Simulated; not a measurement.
# MoTe₂: electron bands

Three layers of MoTe₂; a = 3.518 Å in the plane. These bands were computed with PBE and spin–orbit coupling (a plane-wave cutoff of 420 eV and 12 × 12 × 1 k-points). Dots are the computed points. Zero is the top of the valence band.

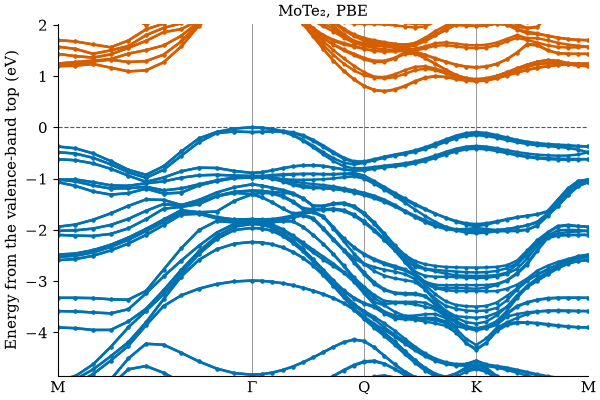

Along this path the valence-band top lies at Γ and the conduction-band bottom between Q and K (about 18 % of the way from Q). That makes an indirect gap of 0.70 eV. Vertical transitions start at 0.99 eV, at K. Gaps from PBE tend to fall short of measured ones, often by a third or more.

The run (SCF and bands, PBE+D3(BJ), spin-orbit, Te2Mo, 9 atoms, k-mesh 12×12×1, cutoff 420 eV) took 8.5 min on 4 threads of Intel Xeon at 2.50GHz (Skylake/Cascade Lake), shared host.
